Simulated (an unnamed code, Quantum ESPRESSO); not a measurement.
# K2S (Fm-3m): Raman and infrared activity

Which lines does K2S (Fm-3m) show in Raman and infrared spectra?

Main program and level: Quantum ESPRESSO 8.0 development, patched; DFT LDA, scalar-relativistic, plane waves, PseudoDojo norm-conserving pseudopotentials.

## (1) The starting structure

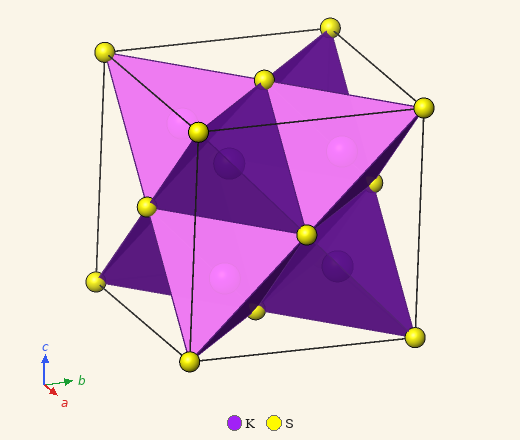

The cell as given, slightly off an axis (potassium purple, sulfur yellow). This picture shows the conventional cell, with its axes. Some periodic images of atoms are drawn too.

Coordinates:

```cif
data_structure
_symmetry_space_group_name_H-M 'P 1'
_symmetry_Int_Tables_number 1
_cell_length_a 5.2262
_cell_length_b 5.2262
_cell_length_c 5.2262
_cell_angle_alpha 60.000
_cell_angle_beta 60.000
_cell_angle_gamma 60.000
_cell_volume 100.94
loop_
_atom_site_label
_atom_site_type_symbol
_atom_site_fract_x
_atom_site_fract_y
_atom_site_fract_z
_atom_site_occupancy
K1 K 0.75000 0.75000 0.75000 1
K2 K 0.25000 0.25000 0.25000 1
S3 S 0.00000 0.00000 0.00000 1
```

## (2) A first look

A cheap run with smearing and empty bands tells whether the crystal has a gap, which decides between fixed occupations and smearing later on.

Contents of probe.in:

```
 &control
    calculation='scf',
    prefix='x',
    outdir='./tmp',
    pseudo_dir='./pseudo',
    tprnfor=.true.,
    tstress=.true.,
    verbosity='high',
 /
 &system
    ibrav=2,
    celldm(1)=13.96696579,
    nat=3,
    ntyp=2,
    ecutwfc=64.0,
    occupations='smearing',
    smearing='gaussian',
    degauss=0.01,
 /
 &electrons
    conv_thr=1.0d-07,
    mixing_beta=0.7,
    electron_maxstep=100,
 /
ATOMIC_SPECIES
 K      39.0983  K.upf
 S      32.0600  S.upf
ATOMIC_POSITIONS crystal
 K      0.750000000   0.750000000   0.750000000
 K      0.250000000   0.250000000   0.250000000
 S      0.000000000   0.000000000   0.000000000
K_POINTS automatic
 4 4 4 0 0 0
```

On the command line:

```sh
$ OMP_NUM_THREADS=1 mpirun -n 4 pw.x -nk 4 -in probe.in > probe.out
```

The log of the run:

```text
[banners, grids, parts of the stress and lines that vanish by symmetry left out]
Program PWSCF v.8.0dev
     bravais-lattice index     =            2
     lattice parameter (alat)  =      13.9670  a.u.
[...]
kinetic-energy cutoff     =      64.0000  Ry
     charge density cutoff     =     256.0000  Ry
     scf convergence threshold =      1.0E-07
[...]
Exchange-correlation= SLA-PW-NOGX-NOGC
                           (   1   4   0   0   0   0   0)
[...]
48 Sym. Ops., with inversion, found
[...]
(     0          1          0      )
                  (     0          0          1      )
[...]
(  0.0000000  1.0000000  0.0000000 )
                  (  0.0000000  0.0000000  1.0000000 )
[...]
(     1          0         -1      )
                  (     0          0         -1      )
[...]
(     0          1         -1      )
                  (     0          1          0      )
[...]
( -1.0000000  0.0000000  0.0000000 )
                  (  0.0000000  1.0000000  0.0000000 )
[...]
number of k points=     8  Gaussian smearing, width (Ry)=  0.0100
[...]
End of self-consistent calculation
[...]
the Fermi energy is     3.7818 ev
!    total energy              =    -142.04544199 Ry
[...]
convergence has been achieved in   9 iterations
[...]
atom    1 type  1   force =     0.00000000   -0.00000000    0.00000000
     atom    2 type  1   force =    -0.00000000    0.00000000   -0.00000000
     atom    3 type  2   force =     0.00000000    0.00000000    0.00000000
[...]
Total force =     0.000000     Total SCF correction =     0.000000
[...]
total   stress  (Ry/bohr**3)                   (kbar)     P=      -17.04
[...]
XML data file, charge density, pseudopotentials, collected wavefunctions

   JOB DONE.
```

It took 6 s on 4 MPI ranks of Arm Neoverse V1, shared host.

Numbers from this step:

- volume per atom: 33.65 Å³
- pressure: -1.704 GPa
- gap on the k-mesh: 2.119 eV

A gap of 2.1 eV opens on this mesh, so the crystal is taken as an insulator; the start stands at -1.7 GPa.

## (3) Relaxing the cell and atoms

The harmonic expansion starts where the forces on the atoms vanish, and stress shifts the frequencies, so cell and atoms are relaxed with tight thresholds.

Contents of relax.in:

```
 &control
    calculation='vc-relax',
    prefix='x',
    outdir='./tmp',
    pseudo_dir='./pseudo',
    tprnfor=.true.,
    tstress=.true.,
    forc_conv_thr=2.0d-05,
    etot_conv_thr=1.0d-07,
    nstep=40,
 /
 &system
    ibrav=2,
    celldm(1)=13.96696579,
    nat=3,
    ntyp=2,
    ecutwfc=64.0,
    occupations='fixed',
    nbnd=14,
 /
 &electrons
    conv_thr=1.0d-11,
    mixing_beta=0.7,
    electron_maxstep=100,
 /
 &ions
 /
 &cell
    press_conv_thr=0.2,
 /
ATOMIC_SPECIES
 K      39.0983  K.upf
 S      32.0600  S.upf
ATOMIC_POSITIONS crystal
 K      0.750000000   0.750000000   0.750000000
 K      0.250000000   0.250000000   0.250000000
 S      0.000000000   0.000000000   0.000000000
K_POINTS automatic
 6 6 6 0 0 0
```

On the command line:

```sh
$ OMP_NUM_THREADS=1 mpirun -n 4 pw.x -nk 4 -in relax.in > relax.out
```

The log of the run:

```text
[banners, grids, parts of the stress and lines that vanish by symmetry left out]
[banner, memory and clock lines left out]
Program PWSCF v.8.0dev

[...]
kinetic-energy cutoff     =      64.0000  Ry
     charge density cutoff     =     256.0000  Ry
     scf convergence threshold =      1.0E-11
[...]
energy convergence thresh.=      1.0E-07
     force convergence thresh. =      2.0E-05
     press convergence thresh. =      2.0E-01
     Exchange-correlation= SLA-PW-NOGX-NOGC
                           (   1   4   0   0   0   0   0)
[...]
48 Sym. Ops., with inversion, found
[...]
number of k points=    16
[...]
End of self-consistent calculation
[...]
highest occupied, lowest unoccupied level (ev):     2.4090    4.5279
!    total energy              =    -142.04547885 Ry
[...]
convergence has been achieved in  12 iterations
[...]
atom    1 type  1   force =     0.00000000    0.00000000    0.00000000
     atom    2 type  1   force =     0.00000000    0.00000000    0.00000000
     atom    3 type  2   force =    -0.00000000   -0.00000000   -0.00000000
     Total force =     0.000000     Total SCF correction =     0.000000
[...]
total   stress  (Ry/bohr**3)                   (kbar)     P=      -17.04
[...]
number of bfgs steps    =   0
[...]
CELL_PARAMETERS (alat= 13.96696579)
[...]
ATOMIC_POSITIONS (crystal)
K                0.7500000000        0.7500000000        0.7500000000
K                0.2500000000        0.2500000000        0.2500000000
S                0.0000000000       -0.0000000000        0.0000000000
[...]
New effective cutoffs (rho, wfc):  256.47   64.37
[...]
End of self-consistent calculation
[...]
highest occupied, lowest unoccupied level (ev):     2.4655    4.6043
!    total energy              =    -142.04613254 Ry
[...]
convergence has been achieved in   7 iterations
[...]
atom    1 type  1   force =     0.00000000    0.00000000    0.00000000
     atom    2 type  1   force =    -0.00000000   -0.00000000   -0.00000000
     atom    3 type  2   force =     0.00000000    0.00000000    0.00000000
     Total force =     0.000000     Total SCF correction =     0.000000
[...]
total   stress  (Ry/bohr**3)                   (kbar)     P=      -15.55
[...]
number of bfgs steps    =   1
[...]
WARNING: bfgs curvature condition failed, Theta= 0.881
[...]
CELL_PARAMETERS (alat= 13.96696579)
[...]
ATOMIC_POSITIONS (crystal)
K                0.7500000000        0.7500000000        0.7500000000
[...]
New effective cutoffs (rho, wfc):  258.72   64.93
[...]
End of self-consistent calculation
[...]
highest occupied, lowest unoccupied level (ev):     2.5518    4.7208
!    total energy              =    -142.04699239 Ry
[...]
convergence has been achieved in   8 iterations
[...]
atom    1 type  1   force =     0.00000000    0.00000000   -0.00000000
     atom    2 type  1   force =    -0.00000000   -0.00000000    0.00000000
     atom    3 type  2   force =     0.00000000    0.00000000   -0.00000000
     Total force =     0.000000     Total SCF correction =     0.000000
[...]
total   stress  (Ry/bohr**3)                   (kbar)     P=      -13.22
[...]
number of bfgs steps    =   2
[...]
CELL_PARAMETERS (alat= 13.96696579)
[...]
atom    2 type  1   force =    -0.00000000   -0.00000000    0.00000000
[...]
Total force =     0.000000     Total SCF correction =     0.000000
[...]
total   stress  (Ry/bohr**3)                   (kbar)     P=       -3.04
[...]
number of bfgs steps    =   4
[...]
CELL_PARAMETERS (alat= 13.96696579)
[...]
ATOMIC_POSITIONS (crystal)
[...]
New effective cutoffs (rho, wfc):  269.91   67.74
[...]
highest occupied, lowest unoccupied level (ev):     2.9941    5.3115
!    total energy              =    -142.04890842 Ry
[...]
convergence has been achieved in   8 iterations
[...]
Total force =     0.000000     Total SCF correction =     0.000000
[...]
total   stress  (Ry/bohr**3)                   (kbar)     P=        0.22
[...]
number of bfgs steps    =   5
[...]
CELL_PARAMETERS (alat= 13.96696579)
[...]
ATOMIC_POSITIONS (crystal)
[...]
New effective cutoffs (rho, wfc):  269.74   67.70
[...]
highest occupied, lowest unoccupied level (ev):     2.9872    5.3024
!    total energy              =    -142.04890886 Ry
[...]
convergence has been achieved in   7 iterations
[...]
atom    2 type  1   force =     0.00000000    0.00000000    0.00000000
     atom    3 type  2   force =     0.00000000    0.00000000   -0.00000000
     Total force =     0.000000     Total SCF correction =     0.000000
[...]
total   stress  (Ry/bohr**3)                   (kbar)     P=       -0.00
[...]
number of bfgs steps    =   6
[...]
small trust_radius: resetting bfgs history
[...]
CELL_PARAMETERS (alat= 13.96696579)
[...]
ATOMIC_POSITIONS (crystal)
[...]
New effective cutoffs (rho, wfc):  269.74   67.70
[...]
End of self-consistent calculation
[...]
highest occupied, lowest unoccupied level (ev):     2.9872    5.3024
!    total energy              =    -142.04890886 Ry
[...]
convergence has been achieved in   1 iterations
[...]
atom    1 type  1   force =    -0.00000000    0.00000000    0.00000000
     atom    2 type  1   force =     0.00000000   -0.00000000    0.00000000
     atom    3 type  2   force =    -0.00000000    0.00000000   -0.00000000
     Total force =     0.000000     Total SCF correction =     0.000000
[...]
total   stress  (Ry/bohr**3)                   (kbar)     P=       -0.00
[...]
bfgs converged in   8 scf cycles and   7 bfgs steps
[...]
End of BFGS Geometry Optimization
     Final enthalpy           =    -142.0489088586 Ry
     File ./tmp/x.bfgs deleted, as requested
[...]
CELL_PARAMETERS (alat= 13.96696579)
[...]
ATOMIC_POSITIONS (crystal)
[...]
K                0.2500000000        0.2500000000        0.2500000000
S               -0.0000000000        0.0000000000        0.0000000000
[...]
Final scf calculation at the relaxed structure.
[...]
kinetic-energy cutoff     =      64.0000  Ry
     charge density cutoff     =     256.0000  Ry
     scf convergence threshold =      1.0E-13
[...]
press convergence thresh. =      2.0E-01
     Exchange-correlation= SLA-PW-NOGX-NOGC
                           (   1   4   0   0   0   0   0)
[...]
48 Sym. Ops., with inversion, found
[...]
number of k points=    16
[...]
End of self-consistent calculation
[...]
highest occupied, lowest unoccupied level (ev):     2.9872    5.3024
!    total energy              =    -142.04870887 Ry
[...]
convergence has been achieved in  13 iterations
[...]
atom    1 type  1   force =     0.00000000    0.00000000   -0.00000000
     atom    2 type  1   force =     0.00000000   -0.00000000    0.00000000
     atom    3 type  2   force =     0.00000000    0.00000000   -0.00000000
     Total force =     0.000000     Total SCF correction =     0.000000
[...]
total   stress  (Ry/bohr**3)                   (kbar)     P=       -0.55
[...]
XML data file, charge density, pseudopotentials, collected wavefunctions
```

The job ended after 74 s (4 MPI ranks; 4.9 min of CPU time).

Relaxation path:

| step | energy less that of the first step (eV) | largest force (eV/Å) | pressure (GPa) | volume (Å³) |
| --- | --- | --- | --- | --- |
| 1 | 0.0000 | 0.0000 | -1.70 | 100.94 |
| 2 | -0.0089 | 0.0000 | -1.56 | 100.06 |
| 3 | -0.0206 | 0.0000 | -1.32 | 98.76 |
| 4 | -0.0343 | 0.0000 | -0.94 | 96.83 |
| 5 | -0.0455 | 0.0000 | -0.30 | 93.98 |
| 6 | -0.0467 | 0.0000 | 0.02 | 92.68 |
| 7 | -0.0467 | 0.0000 | 0.00 | 92.77 |
| 8 | -0.0467 | 0.0000 | 0.00 | 92.77 |
| 9 | -0.0439 | 0.0000 | -0.06 | 92.77 |

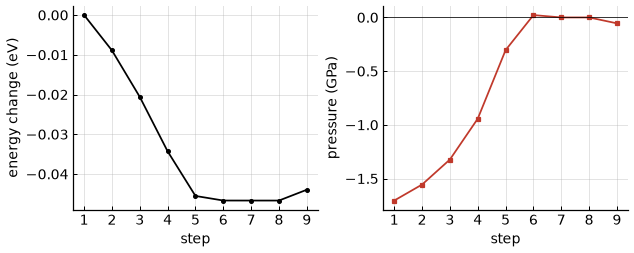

Energy and pressure along the relaxation.

| conventional cell, symmetrised | before | after | change |
| --- | --- | --- | --- |
| a (Å) | 7.391 | 7.186 | -2.8 % |
| b (Å) | 7.391 | 7.186 | -2.8 % |
| c (Å) | 7.391 | 7.186 | -2.8 % |
| volume (Å³/atom) | 33.65 | 30.92 | -8.1 % |

Final coordinates:

```cif
data_structure
_symmetry_space_group_name_H-M 'P 1'
_symmetry_Int_Tables_number 1
_cell_length_a 5.0813
_cell_length_b 5.0813
_cell_length_c 5.0813
_cell_angle_alpha 60.000
_cell_angle_beta 60.000
_cell_angle_gamma 60.000
_cell_volume 92.77
loop_
_atom_site_label
_atom_site_type_symbol
_atom_site_fract_x
_atom_site_fract_y
_atom_site_fract_z
_atom_site_occupancy
K1 K 0.75000 0.75000 0.75000 1
K2 K 0.25000 0.25000 0.25000 1
S3 S 0.00000 0.00000 0.00000 1
```

The last row of the table of steps is pw.x's closing run on a basis chosen anew for the final cell, so its energy can jump.

Numbers from this step:

```yaml
volume_per_atom: 30.92 Å³
pressure: -0.05500 GPa
gap_on_the_k_mesh: 2.315 eV
```

The volume changes by -8.1 % from the cell with which this run began.

## (4) Ground state

The response is built on this ground state, so it is converged far tighter than an energy would need. With a gap, occupations are fixed, which also allows the response to an electric field.

Contents of scf.in:

```
 &control
    calculation='scf',
    prefix='x',
    outdir='./tmp',
    pseudo_dir='./pseudo',
    tprnfor=.true.,
    tstress=.true.,
 /
 &system
    ibrav=2,
    celldm(1)=13.57969557,
    nat=3,
    ntyp=2,
    ecutwfc=64.0,
    occupations='fixed',
    nbnd=14,
 /
 &electrons
    conv_thr=1.0d-12,
    mixing_beta=0.7,
    electron_maxstep=100,
 /
ATOMIC_SPECIES
 K      39.0983  K.upf
 S      32.0600  S.upf
ATOMIC_POSITIONS crystal
 K      0.750000000   0.750000000   0.750000000
 K      0.250000000   0.250000000   0.250000000
 S      0.000000000   0.000000000   0.000000000
K_POINTS automatic
 6 6 6 0 0 0
```

On the command line:

```sh
$ OMP_NUM_THREADS=1 mpirun -n 4 pw.x -nk 4 -in scf.in > scf.out
```

The log of the run:

```text
[banners, grids, parts of the stress and lines that vanish by symmetry left out]
[banner, memory and clock lines left out]
Program PWSCF v.8.0dev

[...]
kinetic-energy cutoff     =      64.0000  Ry
     charge density cutoff     =     256.0000  Ry
     scf convergence threshold =      1.0E-12
[...]
Exchange-correlation= SLA-PW-NOGX-NOGC
                           (   1   4   0   0   0   0   0)
[...]
48 Sym. Ops., with inversion, found
[...]
number of k points=    16
[...]
End of self-consistent calculation
[...]
highest occupied, lowest unoccupied level (ev):     2.9872    5.3024
!    total energy              =    -142.04870887 Ry
[...]
convergence has been achieved in  13 iterations
[...]
atom    1 type  1   force =     0.00000000    0.00000000    0.00000000
     atom    2 type  1   force =     0.00000000    0.00000000    0.00000000
     atom    3 type  2   force =     0.00000000    0.00000000    0.00000000
     Total force =     0.000000     Total SCF correction =     0.000000
[...]
total   stress  (Ry/bohr**3)                   (kbar)     P=       -0.55
[...]
XML data file, charge density, pseudopotentials, collected wavefunctions
```

Run time: 11 s. Hardware: 4 MPI ranks; 42 s of CPU time.

The cell stands at -0.055 GPa, close enough for phonons.

(Continued in part 2 of 3.)

[Host names and launcher messages were left out of these logs when they were recorded.]

[Logs are printed without paths, hosts, clocks, repeated set-up lines and the standing remarks that a program may print on its own settings, such as how far it seeks lower states.]

[Hosts, paths, dates, database ids (printed as entryN), source tags and the programs' standing remarks are cut or masked in the printed files.]
